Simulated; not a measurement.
# The self-interstitial S_i (6-fold void) in CdS (F-43m) at charge −2

How does the lattice of CdS (F-43m) respond to S_i (6-fold void) at charge −2, and which states lie at the filling edge? The model is a cell of 54 host atoms with 1 S put in.

Program: an electronic-structure code. Level of theory: plane-wave PAW DFT, r2SCAN; relaxation and single points of a defect supercell at fixed charge in a uniform background. Results are calculated unless marked as measured.

## (1) Starting point

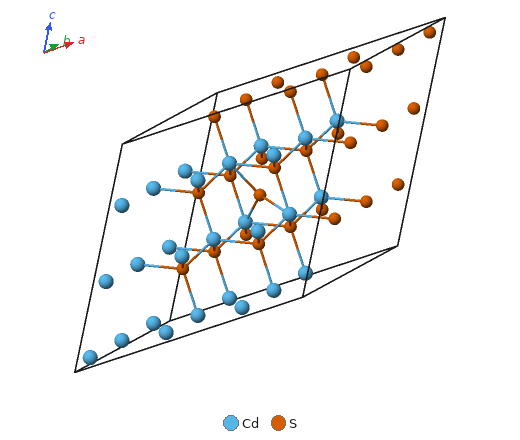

The cell as given, slightly off an axis (cadmium blue, sulfur orange). Bonds to atoms that aren't drawn are left out.

The cell holds 55 atoms: 27 Cd and 28 S. Its edges and angles: a = 12.471 Å, b = 12.471 Å, c = 12.471 Å, α = 60.0°, β = 60.0°, γ = 60.0°. It derives from CdS (space group F-43m). Nearest the centre at fractional (0.792, 0.792, 0.125): S55 at 0.00 Å, S54 at 2.44 Å, S44 at 2.44 Å, S32 at 2.44 Å, Cd37 at 2.44 Å, Cd13 at 2.44 Å, Cd51 at 2.44 Å, S50 at 3.82 Å. The cell carries charge −2.

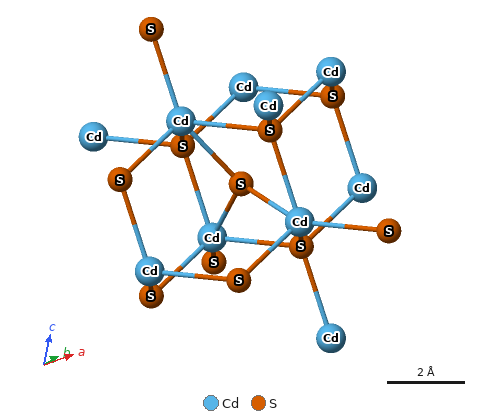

The atoms within 5 Å of the centre.

Screening for the image-charge correction: ε∞ = 6.49, ε0 = 10.34, computed on the host (DFPT, PBEsol, on the r2SCAN cell), and a cell off the functional's own equilibrium shifts the ionic part.

The cell's shortest repeat is 12.5 Å.

## (2) Relaxing the atoms, r2SCAN

Random displacements of about 0.05 Å break the site symmetry at the start, so that the relaxation can reach a distorted minimum if there is one. Forces are taken at one point at (¼, ¼, ¼). The cell holds 2 electrons more than the neutral one, with a uniform background that keeps it neutral on the whole.

A first try with fixed occupations did not converge (80 cycles in all, 4.9 s). This run has a Fermi–Dirac width of 0.01 eV.

qm2.relax_smeared/input.yaml

```yaml
crystal:
  lattice:
    - [0.0, 8.81802968, 8.81802968]
    - [8.81802968, 0.0, 8.81802968]
    - [8.81802968, 8.81802968, 0.0]
  atoms:
    - { symbol: Cd, position: [0.0, 0.0, 0.0] }
    - { symbol: S, position: [0.25, 0.25, 0.25] }
    - { symbol: Cd, position: [0.0, 0.0, 0.33333333] }
    - { symbol: S, position: [0.25, 0.25, 0.58333333] }
    - { symbol: Cd, position: [0.0, 0.0, 0.66666667] }
    - { symbol: S, position: [0.25, 0.25, 0.91666667] }
    - { symbol: Cd, position: [0.0, 0.33333333, 0.0] }
    - { symbol: S, position: [0.25, 0.58333333, 0.25] }
    - { symbol: Cd, position: [0.0, 0.33333333, 0.33333333] }
    - { symbol: S, position: [0.25, 0.58333333, 0.58333333] }
    - { symbol: Cd, position: [0.0, 0.33333333, 0.66666667] }
    - { symbol: S, position: [0.25, 0.58333333, 0.91666667] }
    - { symbol: Cd, position: [0.0, 0.66666667, 0.0] }
    - { symbol: S, position: [0.25, 0.91666667, 0.25] }
    - { symbol: Cd, position: [0.0, 0.66666667, 0.33333333] }
    - { symbol: S, position: [0.25, 0.91666667, 0.58333333] }
    - { symbol: Cd, position: [0.0, 0.66666667, 0.66666667] }
    - { symbol: S, position: [0.25, 0.91666667, 0.91666667] }
    - { symbol: Cd, position: [0.33333333, 0.0, 0.0] }
    - { symbol: S, position: [0.58333333, 0.25, 0.25] }
    - { symbol: Cd, position: [0.33333333, 0.0, 0.33333333] }
    - { symbol: S, position: [0.58333333, 0.25, 0.58333333] }
    - { symbol: Cd, position: [0.33333333, 0.0, 0.66666667] }
    - { symbol: S, position: [0.58333333, 0.25, 0.91666667] }
    - { symbol: Cd, position: [0.33333333, 0.33333333, 0.0] }
    - { symbol: S, position: [0.58333333, 0.58333333, 0.25] }
    - { symbol: Cd, position: [0.33333333, 0.33333333, 0.33333333] }
    - { symbol: S, position: [0.58333333, 0.58333333, 0.58333333] }
    - { symbol: Cd, position: [0.33333333, 0.33333333, 0.66666667] }
    - { symbol: S, position: [0.58333333, 0.58333333, 0.91666667] }
    - { symbol: Cd, position: [0.33333333, 0.66666667, 0.0] }
    - { symbol: S, position: [0.58333333, 0.91666667, 0.25] }
    - { symbol: Cd, position: [0.33333333, 0.66666667, 0.33333333] }
    - { symbol: S, position: [0.58333333, 0.91666667, 0.58333333] }
    - { symbol: Cd, position: [0.33333333, 0.66666667, 0.66666667] }
    - { symbol: S, position: [0.58333333, 0.91666667, 0.91666667] }
    - { symbol: Cd, position: [0.66666667, 0.0, 0.0] }
    - { symbol: S, position: [0.91666667, 0.25, 0.25] }
    - { symbol: Cd, position: [0.66666667, 0.0, 0.33333333] }
    - { symbol: S, position: [0.91666667, 0.25, 0.58333333] }
    - { symbol: Cd, position: [0.66666667, 0.0, 0.66666667] }
    - { symbol: S, position: [0.91666667, 0.25, 0.91666667] }
    - { symbol: Cd, position: [0.66666667, 0.33333333, 0.0] }
    - { symbol: S, position: [0.91666667, 0.58333333, 0.25] }
    - { symbol: Cd, position: [0.66666667, 0.33333333, 0.33333333] }
    - { symbol: S, position: [0.91666667, 0.58333333, 0.58333333] }
    - { symbol: Cd, position: [0.66666667, 0.33333333, 0.66666667] }
    - { symbol: S, position: [0.91666667, 0.58333333, 0.91666667] }
    - { symbol: Cd, position: [0.66666667, 0.66666667, 0.0] }
    - { symbol: S, position: [0.91666667, 0.91666667, 0.25] }
    - { symbol: Cd, position: [0.66666667, 0.66666667, 0.33333333] }
    - { symbol: S, position: [0.91666667, 0.91666667, 0.58333333] }
    - { symbol: Cd, position: [0.66666667, 0.66666667, 0.66666667] }
    - { symbol: S, position: [0.91666667, 0.91666667, 0.91666667] }
    - { symbol: S, position: [0.791667, 0.791667, 0.125] }
  host:
    repeats: [3, 3, 3]
    atoms:
      - { symbol: Cd, position: [0.0, 0.0, 0.0] }
      - { symbol: S, position: [0.75, 0.75, 0.75] }
total_charge: -2
basis:
  ecutwfc: 500
  xc_grid: 2
hamiltonian:
  xc: r2scan
  pseudopotentials: { kind: paw, paw: { folder: soft_1 } }
kpoints:
  mp_grid: { grid: [1, 1, 1], shift: [0.25, 0.25, 0.25] }
scf:
  occupations: { method: fermi_dirac, width: 0.01 }
  max_iter: 80
output:
  forces: true
  charged_corrections:
    epsilon: 6.49
    static_epsilon: 10.34
    defect_position: [0.791667, 0.791667, 0.125]
relax:
  f_tol: 0.02
  max_steps: 80
  random_displacement: { amplitude: 0.05, seed: 1036 }
checkpoint:
  write: "../qm2.relax_smeared.run"
  compress: false
  write_wavefunctions: true
  write_every: 100000
```

On the command line:

```sh
> dft run input.yaml --threads 32 --pin off --max-ram 56524MiB --backend cuda --events-out ev --progress --plain --runs-dir out --max-vram 78GiB
```

The log of the run:

```text
Engine: dft, aarch64-unknown-linux-gnu
[...]
Pseudopotential: Cd, paw, valence charge 20, recommended cutoff 500 eV (meta_gga), soft_1/Cd.paw
Pseudopotential: S, paw, valence charge 6, recommended cutoff 500 eV (meta_gga), soft_1/S.paw
Functional definition: r2SCAN
[...]
Crystal: 55 atoms, lattice volume = 1371.338 Å³
Basis set: ecut = 500 eV, 34717 PW (Γ), exchange–correlation on 192×192×192 points (8 copies of the dense FFT grid, shifted against one another)
Bands: 426, of which v1, the nominal top of the filled ones, is band 355 counted from 1 (354 counted from 0)
[...]
k-points: 1
[...]
Functional: x = r2scan, c = r2scan; τ floored in thin density (d = 2e-4 eV/Å³)
[...]
SCF 1 converged in 30 iterations: F = -248624.894389 eV  dr2 = 8.24e-6
[...]
relax step   1: F+E_penalty+E_count = -248624.89438867 eV  Δ(F+E_penalty+E_count) = +0.000e0 eV  max|allowed force component| = 3.345e0 eV/Å  Δτ_max = 0.0000 Å  (30 SCF iters, dr2 threshold 1.00e-5 eV [...]
[...]
preconditioner: auto → Resta (q_TF=auto, 2.445 Å⁻¹)  ε∞=4.5  [insulator: Δε(μ)=0.547 eV  Ē_g=11.924 eV  σ=0.010 eV  W_gap=1.00  n_scr=330 (ndim 8)  ℏωp=22.3 eV  f_vac=0.121  D(μ)=0.00/eV (n_scr^D=0)   [...]
[...]
SCF 4 converged in 6 iterations: F = -248627.963033 eV  dr2 = 1.16e-5
relax step   4: F+E_penalty+E_count = -248627.96303268 eV  Δ(F+E_penalty+E_count) = -3.998e-1 eV  max|allowed force component| = 9.919e-1 eV/Å  Δτ_max = 0.1119 Å  (6 SCF iters, dr2 threshold 1.00e-4 e [...]
[...]
SCF 9 converged in 6 iterations: F = -248628.850787 eV  dr2 = 1.10e-5
[...]
SCF 14 converged in 2 iterations: F = -248628.864075 eV  dr2 = 9.83e-9
[...]
--- Relaxed structure (13 steps of the walk, 13 accepted, 0 SCFs on fresh bases) ---
[...]
```

Wall time 16 s (1 × NVIDIA GB200 with 32 threads of Arm Neoverse V2, shared host); peak memory 2.1 GiB; 42 s of CPU time.

Relaxation path:

| step | energy less that of the first step (eV) | largest force component (eV/Å) |
| --- | --- | --- |
| 1 | 0.0000 | 3.3447 |
| 2 | -1.8281 | 2.0191 |
| 3 | -2.6688 | 1.1416 |
| 4 | -3.0686 | 0.9919 |
| 5 | -3.3115 | 0.5129 |
| 6 | -3.5311 | 0.6054 |
| 7 | -3.6708 | 0.5411 |
| 8 | -3.8623 | 0.2542 |
| 9 | -3.9564 | 0.0565 |
| 10 | -3.9639 | 0.0423 |
| 11 | -3.9688 | 0.0651 |
| 12 | -3.9697 | 0.0132 |
| 13 | -3.9697 | 0.0132 |

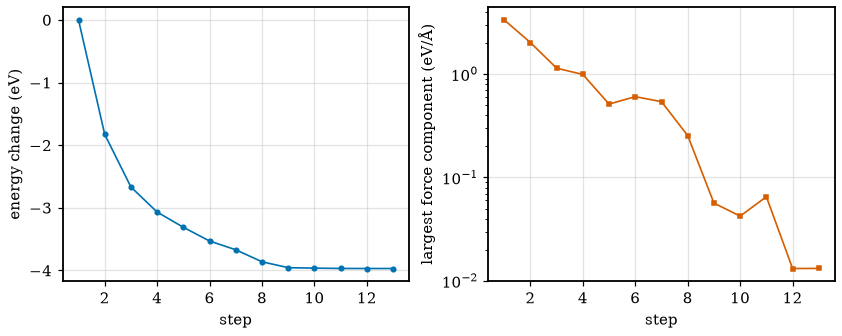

Energy and largest force along the relaxation.

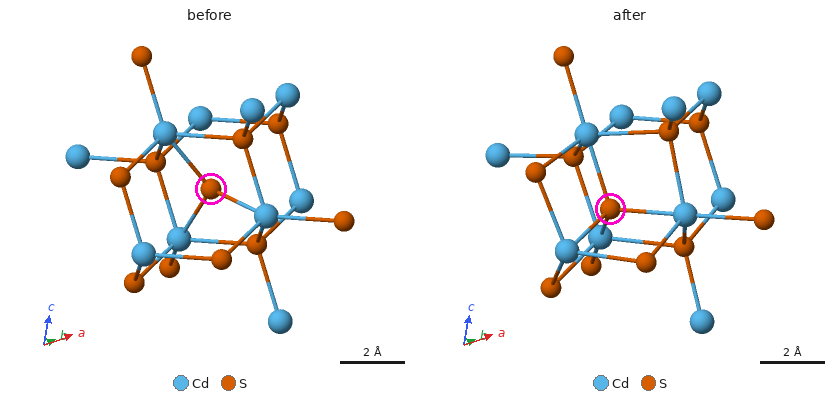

Before and after: the atoms that start within 5 Å of the centre. S55, which moves most, is ringed if it is among them.

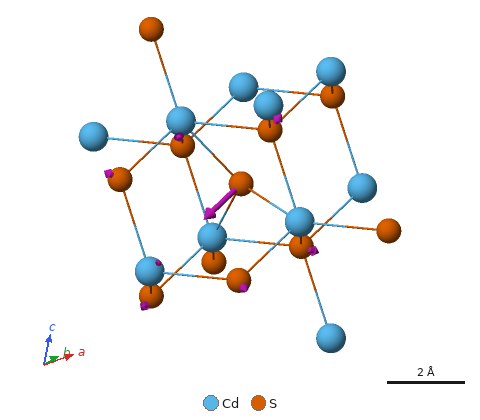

Displacements in the relaxation from the typed sites near the centre, scaled, the mean shift taken out; the longest in the cell stands for 1.22 Å.

The atoms that moved most (Å, from the sites as typed, ahead of the random displacement, the mean shift of all atoms taken out):

| atom | dx | dy | dz | length |
| --- | --- | --- | --- | --- |
| S55 | -0.707 | -0.706 | -0.707 | 1.224 |
| S32 | 0.287 | 0.001 | 0.000 | 0.287 |
| S44 | 0.001 | 0.287 | 0.000 | 0.287 |
| S54 | 0.001 | 0.001 | 0.286 | 0.286 |
| S36 | 0.023 | -0.259 | 0.023 | 0.262 |
| S26 | 0.024 | 0.024 | -0.259 | 0.261 |
| S48 | -0.259 | 0.023 | 0.023 | 0.261 |
| Cd49 | 0.071 | 0.071 | 0.071 | 0.123 |

The largest force component ends at 0.0132 eV/Å, within the tolerance of 0.02 eV/Å. The energy fell by 3.97 eV, counted from the randomly displaced start.

Neighbours of S55 at the end:

| atom | distance (Å) |
| --- | --- |
| Cd49 | 2.471 |
| Cd37 | 2.474 |
| Cd13 | 2.474 |
| Cd51 | 2.475 |
| S44 | 3.198 |
| S54 | 3.198 |
| S32 | 3.199 |
| S48 | 3.226 |
| S26 | 3.227 |
| S36 | 3.227 |

## (3) Single point on the relaxed structure

The relaxed structure is kept and the sampling changed to a 2×2×2 shifted mesh. This run also reports how far each state near the gap is spread.

The sampling is now a 2×2×2 shifted mesh.

qm2.point/input.yaml

```yaml
crystal:
  checkpoint: "../qm2.relax_smeared.run"
  host: checkpoint
total_charge: -2
basis:
  ecutwfc: 500
  xc_grid: 2
hamiltonian:
  xc: r2scan
  pseudopotentials: { kind: paw, paw: { folder: soft_1 } }
kpoints:
  mp_grid: { grid: [2, 2, 2], shift: [0.5, 0.5, 0.5] }
scf:
  occupations: { method: fermi_dirac, width: 0.01 }
  max_iter: 80
output:
  forces: true
  eigenvalues: true
  charged_corrections:
    epsilon: 6.49
    static_epsilon: 10.34
    defect_position: [0.791667, 0.791667, 0.125]
  eigenstates: { localisation: true }
  populations: true
  band_densities: [{ bands: [v1, v1] }, { bands: [c1, c1] }]
  write_density: true
  write_potential: true
  volumetric_format: npy
  elf: true
checkpoint:
  read: "../qm2.relax_smeared.run"
  write: "../qm2.point.run"
  compress: false
  write_wavefunctions: false
  write_every: 100000
```

The log of the run:

```text
crystal.checkpoint: the structure is that of <dir>, a `relax` run, at its step 13: its result, under r2scan at a charge of -2 e; 55 atoms read, 0 with a starting moment; crystal.structure_sha256 for t [...]
[...]
Crystal: 55 atoms, lattice volume = 1371.338 Å³
Basis set: ecut = 500 eV, 34717 PW (Γ), exchange–correlation on 192×192×192 points (8 copies of the dense FFT grid, shifted against one another)
Bands: 426, of which v1, the nominal top of the filled ones, is band 355 counted from 1 (354 counted from 0)
[...]
k-points: 4 of 8 (time reversal used)
[...]
SCF iter   2: F=—  HF=-248630.365061 eV  |F-HF|=—  |Δ(HF+E_count)|=   1.83e-2  Δρ=7.19e-4  dr2=9.23e-3  dr2_τ=2.45e-4  ethr=6.76e-6  ⟨swp⟩=2.8  Hψ=2820  notcnv=0  defer=62
[...]
SCF iter   6: F=—  HF=-248630.381851 eV  |F-HF|=—  |Δ(HF+E_count)|=   3.53e-7  Δρ=4.41e-6  dr2=3.05e-7  dr2_τ=2.69e-8  ethr=7.35e-10  ⟨swp⟩=2.0  Hψ=3046  notcnv=0  defer=62
SCF iter   7: F=-248630.381851 eV  HF=-248630.381851 eV  |F-HF|=9.14e-9  |Δ(HF+E_count)|=   1.27e-7  Δρ=1.14e-6  dr2=1.95e-8  dr2_τ=1.44e-9  ethr=1.41e-11  ⟨swp⟩=19.8  Hψ=21239  notcnv=0
SCF 1 converged in 7 iterations: F = -248630.381851 eV  dr2 = 1.95e-8
[...]
SCF converged after 7 iterations
Free energy (F): -248630.381851 eV
[...]
--- Löwdin populations: 55 sites ---
[...]
spilling = 0.007409 (of n_electrons = 710.000000)
--- Band densities, each state counted as filled ---
[...]
```

Elapsed: 6.4 s, on 1 × NVIDIA GB200 with 32 threads; peak memory 2.7 GiB; 51 s of CPU time.

Under r2SCAN at a 2×2×2 shifted mesh the largest force component on this structure is 0.06 eV/Å.

From eigenstates.tsv, first k-point; energies on the run's zero. The participation number counts the atoms that a state is spread over, of 55; bands count from 0.

| spin | band | energy (eV) | occupation | participation | largest share on | share |
| --- | --- | --- | --- | --- | --- | --- |
| both | 349 | 6.190 | 2.00 | 20.3 | S26 | 0.13 |
| both | 350 | 6.475 | 2.00 | 29.2 | S54 | 0.08 |
| both | 351 | 6.475 | 2.00 | 29.2 | S32 | 0.08 |
| both | 352 | 7.309 | 2.00 | 6.2 | S55 | 0.36 |
| both | 353 | 7.500 | 2.00 | 6.4 | S55 | 0.34 |
| both | 354 | 7.501 | 2.00 | 6.4 | S55 | 0.34 |
| both | 355 | 8.473 | 0.00 | 51.9 | Cd11 | 0.03 |
| both | 356 | 9.649 | 0.00 | 48.6 | Cd31 | 0.03 |
| both | 357 | 9.916 | 0.00 | 42.8 | Cd3 | 0.06 |
| both | 358 | 10.019 | 0.00 | 37.5 | Cd31 | 0.05 |
| both | 359 | 10.019 | 0.00 | 37.5 | Cd27 | 0.04 |

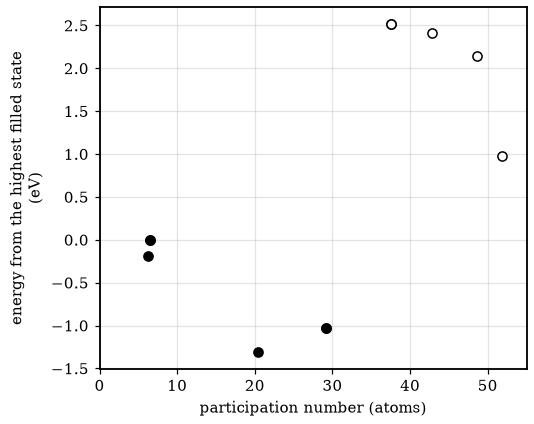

States next to the filling edge at the first k-point: energy against spread. Filled marks are occupied, open marks empty.

Under r2SCAN at the first k-point of a 2×2×2 shifted mesh, the highest filled state is spread over 6 of 55 atoms, and the lowest empty one, 0.97 eV above it, is spread over 52 of 55 atoms.

From the caveats of place-levels on the r2SCAN run of this state at a 2×2×2 shifted mesh, each cut to its opening words:

- charge −2: it parts from the run that its charge is read beside by 2 carriers, of which the mean alone is read, by its potential at epsilon 6.49, taken for that of held [...]
- charge −2: a band-filling correction moves a carrier to the host's band edge, which changes its energy by -0.151 eV

## (4) What came out

| Item | Value |
| --- | --- |
| charge | −2 |
| total moment | none, the run has no spin polarisation |
| energy gained in the first finished relaxation of this state as set up | 3.97 eV, from the start as set up |
| largest displacement from the places given at the start | 1.22 Å |
| neighbours of S55 | Cd 2.47, Cd 2.47, Cd 2.47, Cd 2.47, S 3.20, S 3.20, S 3.20, S 3.23, S 3.23, S 3.23 Å |
| highest filled state at the first k-point | spread over 6 of 55 atoms |
| lowest empty state at the first k-point | 0.97 eV above it, spread over 52 of 55 atoms |

What this shows: At charge −2 the cell relaxes by 3.97 eV from its start (a figure that depends in part on that start) in its first finished relaxation; after the last one (r2SCAN) atoms stand up to 1.22 Å from the places given at the start; at the first k-point the highest filled state is spread over 6 of 55 atoms and the lowest empty one lies 0.97 eV above it. place-levels (r2SCAN) holds charge −2 at 0 μB (lowest) and 2 μB (1.11 eV over the lowest), and puts (−1/−2) at 1.71 eV (with band filling) (no change of the lowest state) above the valence top, with a gap of 1.54 eV. The energy fell by 3.970 eV from the randomly displaced start; against the sites as typed, S55 ends farthest off, by 1.22 Å, once the mean shift is taken out. S55 ends 1.23 Å from where it was put, so the defect's name tells the start alone. Against a neutral run at the same places, place-levels reads the difference in charge as narrow (1.72 Å where it is widest against the cell, wide from 1.76 Å); the carrier so read can be that of either run. Under r2SCAN at a 2×2×2 shifted mesh, the place-levels run that reads this state adds a band-filling term of -0.15 eV, which it does where it finds carriers beyond a band edge of the host. Fixed occupations did not converge here, and a width of 0.01 eV did. What this leaves open: r2SCAN makes the gap too small and tends to spread out bound carriers; spin–orbit coupling, which can matter with heavy atoms, is left out.

[Logs are printed without paths, hosts, clocks, repeated set-up lines and the standing remarks that a program may print on its own settings, such as how far it seeks lower states.]

[Hosts, paths, dates, database ids (printed as entryN), source tags and the programs' standing remarks are cut or masked in the printed files.]

[A defect's name tells the site on which it was built; relaxed atoms can leave that site.]

[For some hosts the program warned that the k-mesh of the response run may be too coarse for force constants and the static dielectric constant; such warnings are not shown here.]
